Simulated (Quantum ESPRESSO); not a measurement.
# BaO (Fm-3m): potentials for phonons, part 2 of 3

Wanted: the same phonon run on BaO (Fm-3m) at several levels.

Quantum ESPRESSO 7.5; DFT LDA, scalar-relativistic, plane waves, PseudoDojo norm-conserving pseudopotentials.

So far. Step 2 (A probe with smearing): A gap of 1.8 eV opens on this mesh, so the crystal is taken as an insulator; the start stands at -2.1 GPa. Step 4 (Self-consistent run for the response): The cell stands at -0.009 GPa, close enough for phonons. The relaxed cell has a = 5.452 Å (conventional setting).

The database entry behind the starting cell differs from later determinations by our own check (about 0.7 % short), so it need not match the best structure at ambient conditions.

**5. Zone-centre response**

At q = 0 one unit cell holds all displacements; symmetry groups them into irreducible representations that are solved one by one. The response to a field gives ε∞ and the Born charges, which polar modes need.

File ph.in:

```
phonons
&inputph
   prefix = 'x'
   outdir = './tmp'
   fildyn = 'g.dyn'
   tr2_ph = 1.0d-18
   epsil = .true.
/
0.000000000000 0.000000000000 0.000000000000
```

On the command line:

```
$ OMP_NUM_THREADS=1 mpirun -n 4 ph.x -nk 4 -in ph.in > ph.out
```

Log:

```text
[banners, grids, parts of the stress and lines that vanish by symmetry left out]
[banner, memory and clock lines left out]
Program PHONON v.7.5

     ./tmp/x.save/

     IMPORTANT: XC functional enforced from input :
     Exchange-correlation= PW
                           (   1   4   0   0   0   0   0)
     Any further DFT definition will be discarded
     Please, verify this is what you really want

     G-vector sticks info

     Reading collected, re-writing distributed wavefunctions in ./tmp/

     Number and degeneracy of irreps per q-point
       N         xq(1)         xq(2)         xq(3)   N irreps
       1   0.000000000   0.000000000   0.000000000       2
        3   3

     Calculation of q =    0.0000000   0.0000000   0.0000000

     phonons

     bravais-lattice index     =            2
     lattice parameter (alat)  =      10.3026  a.u.
     unit-cell volume          =     273.3910 (a.u.)^3
     number of atoms/cell      =            2
     number of atomic types    =            2
     kinetic-energy cut-off    =      84.0000  Ry
     charge density cut-off    =     336.0000  Ry
     convergence threshold     =      1.0E-18
     beta                      =       0.7000
     number of iterations used =            4
     Exchange-correlation= PW
                           (   1   4   0   0   0   0   0)

     celldm(1)=   10.30263  celldm(2)=    0.00000  celldm(3)=    0.00000
     celldm(4)=    0.00000  celldm(5)=    0.00000  celldm(6)=    0.00000

     crystal axes: (cart. coord. in units of alat)
               a(1) = ( -0.5000  0.0000  0.5000 )
               a(2) = (  0.0000  0.5000  0.5000 )
               a(3) = ( -0.5000  0.5000  0.0000 )

     reciprocal axes: (cart. coord. in units 2 pi/alat)
               b(1) = ( -1.0000 -1.0000  1.0000 )
               b(2) = (  1.0000  1.0000  1.0000 )
               b(3) = ( -1.0000  1.0000 -1.0000 )

     Atoms inside the unit cell:

     Cartesian axes

     site n.  atom      mass           positions (alat units)
        1  Ba    137.3270   tau(    1) = (    0.00000    0.00000    0.00000  )
        2  O      15.9990   tau(    2) = (   -0.50000    0.50000    0.50000  )

     Computing dynamical matrix for
                    q = (   0.0000000   0.0000000   0.0000000 )

     49 Sym.Ops. (with q -> -q+G )

     G cutoff =  903.3908  (  28475 G-vectors)     FFT grid: ( 45, 45, 45)
     number of k points=    72
                       cart. coord. in units 2pi/alat
        k(    1) = (   0.0000000   0.0000000   0.0000000), wk =   0.0011574
        k(    2) = (  -0.0833333   0.0833333  -0.0833333), wk =   0.0092593
        k(    3) = (  -0.1666667   0.1666667  -0.1666667), wk =   0.0092593
        [... further k-points left out ...]

     PseudoPot. # 1 for Ba read from file:
     ./pseudo/Ba.upf
     Pseudo is Norm-conserving + core correction, Zval = 10.0
     Using radial grid of 1912 points,  6 beta functions with:
                l(1) =   0
                l(2) =   0
                l(3) =   1
                l(4) =   1
                l(5) =   2
                l(6) =   2

     PseudoPot. # 2 for O  read from file:
     ./pseudo/O.upf
     Pseudo is Norm-conserving + core correction, Zval =  6.0
     Using radial grid of  926 points,  5 beta functions with:
                l(1) =   0
                l(2) =   0
                l(3) =   1
                l(4) =   1
                l(5) =   2

     Mode symmetry, O_h (m-3m)  point group:

     Electric field:
     Dielectric constant
     Born effective charges as d Force / d E

     Atomic displacements:
     There are    2 irreducible representations

     Representation     1      3 modes -  To be done

     Representation     2      3 modes -  To be done

     Alpha used in Ewald sum =   2.8000

     Electric Fields Calculation

      iter #   1   av.it.:   6.9
      thresh= 1.000E-02 alpha_mix =  0.700 |ddv_scf|^2 =  3.062E-08

      iter #   2   av.it.:  13.2
      thresh= 1.750E-05 alpha_mix =  0.700 |ddv_scf|^2 =  1.982E-09

      iter #   3   av.it.:  13.1
      thresh= 4.452E-06 alpha_mix =  0.700 |ddv_scf|^2 =  2.875E-11

      iter #   4   av.it.:  13.2
      thresh= 5.362E-07 alpha_mix =  0.700 |ddv_scf|^2 =  1.144E-12

      iter #   5   av.it.:  12.6
      thresh= 1.070E-07 alpha_mix =  0.700 |ddv_scf|^2 =  3.245E-14

      iter #   6   av.it.:  12.9
      thresh= 1.801E-08 alpha_mix =  0.700 |ddv_scf|^2 =  1.090E-16

      iter #   7   av.it.:  13.3
      thresh= 1.044E-09 alpha_mix =  0.700 |ddv_scf|^2 =  5.475E-18

      iter #   8   av.it.:  13.4
      thresh= 2.340E-10 alpha_mix =  0.700 |ddv_scf|^2 =  6.596E-21

     End of electric fields calculation

          Dielectric constant in cartesian axis

          (       4.328509093      -0.000000000      -0.000000000 )
          (      -0.000000000       4.328509093       0.000000000 )
          (      -0.000000000       0.000000000       4.328509093 )

          Effective charges (d Force / dE) in cartesian axis without acoustic sum rule applied (asr)

           atom    1  Ba    Mean Z*:        2.79628
      Ex  (        2.79628        0.00000        0.00000 )
      Ey  (        0.00000        2.79628       -0.00000 )
      Ez  (       -0.00000       -0.00000        2.79628 )
           atom    2  O     Mean Z*:       -2.79645
      Ex  (       -2.79645       -0.00000       -0.00000 )
      Ey  (       -0.00000       -2.79645        0.00000 )
      Ez  (       -0.00000        0.00000       -2.79645 )

          Effective charges Sum: Mean:       -0.00016
             -0.00016        0.00000       -0.00000
              0.00000       -0.00016       -0.00000
             -0.00000       -0.00000       -0.00016

          Effective charges (d Force / dE) in cartesian axis with asr applied:
           atom    1  Ba    Mean Z*:        2.79637
      E*x (        2.79637        0.00000        0.00000 )
      E*y (        0.00000        2.79637       -0.00000 )
      E*z (        0.00000       -0.00000        2.79637 )
           atom    2  O     Mean Z*:       -2.79637
      E*x (       -2.79637       -0.00000       -0.00000 )
      E*y (       -0.00000       -2.79637        0.00000 )
      E*z (       -0.00000        0.00000       -2.79637 )

     Representation #   1 modes #   1   2   3

     Self-consistent Calculation

      iter #   1   av.it.:   7.3
      thresh= 1.000E-02 alpha_mix =  0.700 |ddv_scf|^2 =  4.651E-07

      iter #   2   av.it.:  13.7
      thresh= 6.820E-05 alpha_mix =  0.700 |ddv_scf|^2 =  1.697E-08

      iter #   3   av.it.:  13.7
      thresh= 1.303E-05 alpha_mix =  0.700 |ddv_scf|^2 =  2.267E-10

      iter #   4   av.it.:  13.7
      thresh= 1.506E-06 alpha_mix =  0.700 |ddv_scf|^2 =  5.177E-12

      iter #   5   av.it.:  13.6
      thresh= 2.275E-07 alpha_mix =  0.700 |ddv_scf|^2 =  6.521E-14

      iter #   6   av.it.:  13.2
      thresh= 2.554E-08 alpha_mix =  0.700 |ddv_scf|^2 =  1.860E-16

[...]
End of self-consistent calculation

     Convergence has been achieved

     Representation #   2 modes #   4   5   6

     Self-consistent Calculation

[...]
iter #   2   av.it.:  13.5
      thresh= 4.100E-05 alpha_mix =  0.700 |ddv_scf|^2 =  1.326E-08

      iter #   3   av.it.:  13.3
      thresh= 1.151E-05 alpha_mix =  0.700 |ddv_scf|^2 =  1.601E-10

      iter #   4   av.it.:  13.3
      thresh= 1.265E-06 alpha_mix =  0.700 |ddv_scf|^2 =  1.557E-13

      iter #   5   av.it.:  13.1
      thresh= 3.946E-08 alpha_mix =  0.700 |ddv_scf|^2 =  5.494E-15

      iter #   6   av.it.:  13.7
      thresh= 7.412E-09 alpha_mix =  0.700 |ddv_scf|^2 =  7.301E-17

      iter #   7   av.it.:  13.6
      thresh= 8.544E-10 alpha_mix =  0.700 |ddv_scf|^2 =  2.109E-18

      iter #   8   av.it.:  13.3
      thresh= 1.452E-10 alpha_mix =  0.700 |ddv_scf|^2 =  1.812E-20

     End of self-consistent calculation

     Convergence has been achieved

     Number of q in the star =    1
     List of q in the star:
          1   0.000000000   0.000000000   0.000000000

          Dielectric constant in cartesian axis

          (       4.328509093      -0.000000000      -0.000000000 )
          (      -0.000000000       4.328509093       0.000000000 )
          (      -0.000000000       0.000000000       4.328509093 )

          Effective charges (d Force / dE) in cartesian axis without acoustic sum rule applied (asr)

           atom    1  Ba    Mean Z*:        2.79628
      Ex  (        2.79628        0.00000        0.00000 )
      Ey  (        0.00000        2.79628       -0.00000 )
      Ez  (       -0.00000       -0.00000        2.79628 )
           atom    2  O     Mean Z*:       -2.79645
      Ex  (       -2.79645       -0.00000       -0.00000 )
      Ey  (       -0.00000       -2.79645        0.00000 )
      Ez  (       -0.00000        0.00000       -2.79645 )

          Effective charges Sum: Mean:       -0.00016
             -0.00016        0.00000       -0.00000
              0.00000       -0.00016       -0.00000
             -0.00000       -0.00000       -0.00016

          Effective charges (d Force / dE) in cartesian axis with asr applied:
           atom    1  Ba    Mean Z*:        2.79637
      E*x (        2.79637        0.00000        0.00000 )
      E*y (        0.00000        2.79637       -0.00000 )
      E*z (        0.00000       -0.00000        2.79637 )
           atom    2  O     Mean Z*:       -2.79637
      E*x (       -2.79637       -0.00000       -0.00000 )
      E*y (       -0.00000       -2.79637        0.00000 )
      E*z (       -0.00000        0.00000       -2.79637 )

     Diagonalizing the dynamical matrix

     q = (    0.000000000   0.000000000   0.000000000 )

 **************************************************************************
     freq (    1) =       0.029381 [THz] =       0.980050 [cm-1]
     freq (    2) =       0.029381 [THz] =       0.980050 [cm-1]
     freq (    3) =       0.029381 [THz] =       0.980050 [cm-1]
     freq (    4) =       2.936078 [THz] =      97.937007 [cm-1]
     freq (    5) =       2.936078 [THz] =      97.937007 [cm-1]
     freq (    6) =       2.936078 [THz] =      97.937007 [cm-1]
 **************************************************************************

     Mode symmetry, O_h (m-3m)  point group:

     freq (   1-   3) =          1.0  [cm-1]   --> T_1u G_15  G_4- I
     freq (   4-   6) =         97.9  [cm-1]   --> T_1u G_15  G_4- I
```

Elapsed: 5.4 min, on 4 MPI ranks of Arm Neoverse V1, shared host.

Read from the output:

| Item | Value |
| --- | --- |
| miss of the charge sum rule | 1.70e-4 e |
| largest acoustic frequency at the zone centre before the sum rule | 0.98 cm⁻¹ |
| highest optical zone-centre mode (no LO-TO term) | 97.94 cm⁻¹ |
| lowest optical zone-centre mode | 97.94 cm⁻¹ |
| mean high-frequency dielectric constant | 4.329 |
| largest Born charge in size (third of the trace) | 2.796 e |

Born charge (rows field, columns displacement), before the sum rule (e), principal values of the symmetric part by kind of site:

| atom | atoms with these values | low | middle | high | mean |
| --- | --- | --- | --- | --- | --- |
| Ba1 | 1 | 2.80 | 2.80 | 2.80 | 2.80 |
| O2 | 1 | -2.80 | -2.80 | -2.80 | -2.80 |

In full for Ba1:

```
2.80 0.00 0.00
0.00 2.80 0.00
0.00 0.00 2.80
```

High-frequency dielectric tensor:

```
4.33 0.00 0.00
0.00 4.33 0.00
0.00 0.00 4.33
```

The acoustic modes at Γ come out as far as 1.0 cm⁻¹ from zero, where they should vanish, a small numerical error; the Born charges miss their sum rule by 1.7e-4 e, which is good.

**6. Modes with the sum rule**

A rigid shift of the crystal must cost nothing, but grids and finite bases break this; the acoustic sum rule is imposed before the matrix is diagonalised again. With Born charges the intensities follow, and the static dielectric tensor.

File dynmat.in:

```
&input
   fildyn = 'g.dyn'
   asr = 'simple'
   fileig = 'dynmat.eig'
   lperm = .true.
/
```

On the command line:

```
$ dynmat.x -in dynmat.in > dynmat.out
```

Log:

```text
[banner, memory and clock lines left out]
Program DYNMAT v.7.5

     Reading Dynamical Matrix from file g.dyn
     ...Force constants read
     ...epsilon and Z* read
     A direction for q was not specified:TO-LO splitting will be absent

     Polarizability (A^3 units)
     multiply by 0.474045 for Clausius-Mossotti correction
        10.730685   -0.000000   -0.000000
        -0.000000   10.730685    0.000000
        -0.000000    0.000000   10.730685

     IR activities are in (D/A)^2/amu units

# mode   [cm-1]    [THz]      IR
    1      0.00    0.0000    0.0000
    2      0.00    0.0000    0.0000
    3      0.00    0.0000    0.0000
    4     97.89    2.9348   12.5899
    5     97.89    2.9348   12.5899
    6     97.89    2.9348   12.5899

Electronic dielectric permittivity tensor (relative, adimensional)
         4.328509   -0.000000   -0.000000
        -0.000000    4.328509    0.000000
        -0.000000    0.000000    4.328509

 ... with zone-center polar mode contributions
        73.490664    0.000000   -0.000000
         0.000000   73.490664    0.000000
        -0.000000    0.000000   73.490664
```

Elapsed: 0.45 s, on 1 thread.

Read from the output:

```yaml
highest_optical_zone_centre_mode_no_lo_to_term: 97.89 cm⁻¹
lowest_optical_zone_centre_mode: 97.89 cm⁻¹
mean_static_dielectric_constant: 73.49
```

Unit eigenvectors of the mass-weighted matrix after the sum rule; no LO-TO term. The modes at Γ (shares of kinetic energy by element, %):

| mode | frequency (cm⁻¹) | symmetry | Ba % | O % |
| --- | --- | --- | --- | --- |
| 1 | 0.0 | acoustic | 90 | 10 |
| 2 | 0.0 | acoustic | 90 | 10 |
| 3 | 0.0 | acoustic | 90 | 10 |
| 4 | 97.9 | T1u | 10 | 90 |
| 5 | 97.9 | T1u | 10 | 90 |
| 6 | 97.9 | T1u | 10 | 90 |

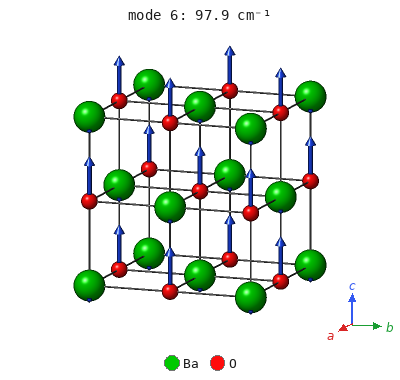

Displacement patterns of mode 6 at Γ; arrows are exaggerated. Some periodic images of atoms are drawn too.

Degenerate modes summed, no LO-TO term. Lines of the infrared spectrum (strongest = 100):

| position (cm⁻¹) | lines merged | label | IR intensity, relative |
| --- | --- | --- | --- |
| 98 | 3 | T1u | 100 |

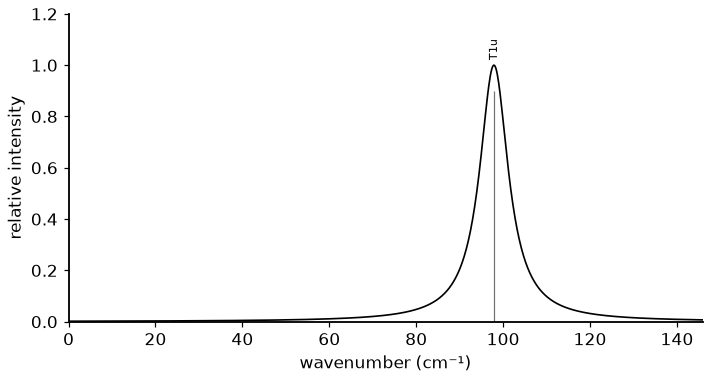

The infrared spectrum, broadened with Lorentzians of width 8 cm⁻¹; bars mark the lines.

Static dielectric tensor (ions relaxed, fixed cell):

```
73.49  0.00  0.00
 0.00 73.49  0.00
 0.00  0.00 73.49
```

The rule moves no optical mode by more than 0.1 cm⁻¹.

**7. The LO-TO splitting (1 0 0)**

A longitudinal polar mode sets up a macroscopic field that stiffens it; the term hangs on the direction from which q goes to zero.

File dynmat.in:

```
&input
   fildyn = 'g.dyn'
   asr = 'simple'
   fileig = 'dynmat.eig'
   q(1) = 1.0
   q(2) = 0.0
   q(3) = 0.0
/
```

On the command line:

```
$ dynmat.x -in dynmat.in > dynmat.out
```

Log:

```text
[banner, memory and clock lines left out]
Program DYNMAT v.7.5

     Reading Dynamical Matrix from file g.dyn
     ...Force constants read
     ...epsilon and Z* read

     Polarizability (A^3 units)
     multiply by 0.474045 for Clausius-Mossotti correction
        10.730685   -0.000000   -0.000000
        -0.000000   10.730685    0.000000
        -0.000000    0.000000   10.730685

     IR activities are in (D/A)^2/amu units

# mode   [cm-1]    [THz]      IR
    1      0.00    0.0000    0.0000
    2      0.00    0.0000    0.0000
    3      0.00    0.0000    0.0000
    4     97.89    2.9348   12.5899
    5     97.89    2.9348   12.5899
    6    403.37   12.0928   12.5899
```

It took 0.45 s on 1 thread.

This step gave:

```yaml
highest_mode_moved_by_the_lo_to_term: 403.4 cm⁻¹
```

Zone-centre frequencies as printed; negative means imaginary. Modes:

| mode | frequency (cm⁻¹) |
| --- | --- |
| 1 | 0 |
| 2 | 0 |
| 3 | 0 |
| 4 | 97.89 |
| 5 | 97.89 |
| 6 | 403.4 |

The field moves one mode, from 98 to 403 cm⁻¹; the others stay.

**8. Relaxing the cell and atoms, LDA, JTH PAW**

Each level has its own equilibrium cell, and frequencies belong to that cell.

The potential files change with the level, under the same file names as before.

This step: DFT LDA, scalar-relativistic, plane waves, JTH PAW pseudopotentials (Quantum ESPRESSO 7.5).

File relax.in:

```
&control
   calculation = 'vc-relax'
   prefix = 'x'
   outdir = './tmp'
   pseudo_dir = './pseudo'
   tprnfor = .true.
   tstress = .true.
   forc_conv_thr = 2.0d-05
   etot_conv_thr = 1.0d-07
   nstep = 40
/
&system
   ibrav = 2
   celldm(1) = 10.30262892
   nat = 2
   ntyp = 2
   ecutwfc = 50.0
   ecutrho = 250.0
   occupations = 'fixed'
   nbnd = 10
/
&electrons
   conv_thr = 1.0d-11
   mixing_beta = 0.7
   electron_maxstep = 100
/
&ions
/
&cell
   press_conv_thr = 0.2
/
ATOMIC_SPECIES
 Ba    137.3270  Ba.upf
 O      15.9990  O.upf
ATOMIC_POSITIONS crystal
 Ba     0.000000000   0.000000000   0.000000000
 O      0.500000000   0.500000000   0.500000000
K_POINTS automatic
 10 10 10 0 0 0
```

On the command line:

```
$ OMP_NUM_THREADS=1 mpirun -n 4 pw.x -nk 4 -in relax.in > relax.out
```

Log:

```text
[banners, grids, parts of the stress and lines that vanish by symmetry left out]
[banner, memory and clock lines left out]
Program PWSCF v.7.5

[...]
kinetic-energy cutoff     =      50.0000  Ry
     charge density cutoff     =     250.0000  Ry
     scf convergence threshold =      1.0E-11
[...]
energy convergence thresh.=      1.0E-07
     force convergence thresh. =      2.0E-05
     press convergence thresh. =      2.0E-01
     Exchange-correlation= SLA PW NOGX NOGC
                           (   1   4   0   0   0   0   0)
[...]
48 Sym. Ops., with inversion, found
[...]
number of k points=    47
[...]
End of self-consistent calculation
[...]
highest occupied, lowest unoccupied level (ev):     8.9943   10.6715
!    total energy              =    -464.54946867 Ry
[...]
convergence has been achieved in  15 iterations
[...]
kinetic-energy cutoff     =      50.0000  Ry
     charge density cutoff     =     250.0000  Ry
     scf convergence threshold =      1.0E-13
[...]
press convergence thresh. =      2.0E-01
     Exchange-correlation= SLA PW NOGX NOGC
                           (   1   4   0   0   0   0   0)
[...]
48 Sym. Ops., with inversion, found
[...]
number of k points=    47
[...]
End of self-consistent calculation
[...]
highest occupied, lowest unoccupied level (ev):     8.8844   10.5919
!    total energy              =    -464.54954070 Ry
[...]
convergence has been achieved in  16 iterations
[...]
atom    1 type  1   force =    -0.00000000   -0.00000000    0.00000000
     atom    2 type  2   force =     0.00000000    0.00000000   -0.00000000
     Total force =     0.000000     Total SCF correction =     0.000000
[...]
total   stress  (Ry/bohr**3)                   (kbar)     P=       -0.06
[...]
XML data file, charge density, pseudopotentials, collected wavefunctions
```

It took 30 s on 4 MPI ranks.

The steps of the relaxation:

| step | energy less that of the first step (eV) | largest force (eV/Å) | pressure (GPa) | volume (Å³) |
| --- | --- | --- | --- | --- |
| 1 | 0.0000 | 0.0000 | 0.64 | 40.51 |
| 2 | -0.0004 | 0.0000 | 0.35 | 40.64 |
| 3 | -0.0006 | 0.0000 | 0.05 | 40.79 |
| 4 | -0.0006 | 0.0000 | 0.00 | 40.81 |
| 5 | -0.0006 | 0.0000 | 0.00 | 40.81 |
| 6 | -0.0010 | 0.0000 | -0.01 | 40.81 |

| conventional cell, symmetrised | before | after | change |
| --- | --- | --- | --- |
| a (Å) | 5.452 | 5.465 | +0.2 % |
| b (Å) | 5.452 | 5.465 | +0.2 % |
| c (Å) | 5.452 | 5.465 | +0.2 % |
| volume (Å³/atom) | 20.26 | 20.41 | +0.7 % |

The relaxed structure:

```
CELL_PARAMETERS angstrom
-2.73269 0.00000 2.73269
0.00000 2.73269 2.73269
-2.73269 2.73269 0.00000
ATOMIC_POSITIONS crystal
Ba 0.00000 0.00000 0.00000
O 0.50000 0.50000 0.50000
```

Read from the output:

```yaml
volume_per_atom: 20.41 Å³
pressure: -0.006000 GPa
gap_on_the_k_mesh: 1.708 eV
```

The volume changes by +0.7 % from the cell with which this run began.

**9. Self-consistent run for the response, LDA, JTH PAW**

File scf.in:

```
&control
   calculation = 'scf'
   prefix = 'x'
   outdir = './tmp'
   pseudo_dir = './pseudo'
   tprnfor = .true.
   tstress = .true.
/
&system
   ibrav = 2
   celldm(1) = 10.32805292
   nat = 2
   ntyp = 2
   ecutwfc = 50.0
   ecutrho = 250.0
   occupations = 'fixed'
   nbnd = 10
/
&electrons
   conv_thr = 1.0d-12
   mixing_beta = 0.7
   electron_maxstep = 100
/
ATOMIC_SPECIES
 Ba    137.3270  Ba.upf
 O      15.9990  O.upf
ATOMIC_POSITIONS crystal
 Ba     0.000000000   0.000000000   0.000000000
 O      0.500000000   0.500000000   0.500000000
K_POINTS automatic
 12 12 12 0 0 0
```

On the command line:

```
$ OMP_NUM_THREADS=1 mpirun -n 4 pw.x -nk 4 -in scf.in > scf.out
```

Log:

```text
[banners, grids, parts of the stress and lines that vanish by symmetry left out]
[banner, memory and clock lines left out]
Program PWSCF v.7.5

[...]
kinetic-energy cutoff     =      50.0000  Ry
     charge density cutoff     =     250.0000  Ry
     scf convergence threshold =      1.0E-12
[...]
Exchange-correlation= SLA PW NOGX NOGC
                           (   1   4   0   0   0   0   0)
[...]
48 Sym. Ops., with inversion, found
[...]
number of k points=    72
[...]
End of self-consistent calculation
[...]
highest occupied, lowest unoccupied level (ev):     8.8844   10.5919
!    total energy              =    -464.54954028 Ry
[...]
convergence has been achieved in  15 iterations
[...]
atom    1 type  1   force =     0.00000000    0.00000000    0.00000000
     atom    2 type  2   force =     0.00000000    0.00000000    0.00000000
     Total force =     0.000000     Total SCF correction =     0.000000
[...]
total   stress  (Ry/bohr**3)                   (kbar)     P=       -0.06
[...]
XML data file, charge density, pseudopotentials, collected wavefunctions
```

Run time: 11 s. Hardware: 4 MPI ranks.

(Part 2 of 3 ends here.)

[Host names and launcher messages were left out of these logs when they were recorded.]

[Logs are printed without paths, hosts, clocks, repeated set-up lines and the standing remarks that a program may print on its own settings, such as how far it seeks lower states.]

[Hosts, paths, dates, database ids (printed as entryN), source tags and the programs' standing remarks are cut or masked in the printed files.]
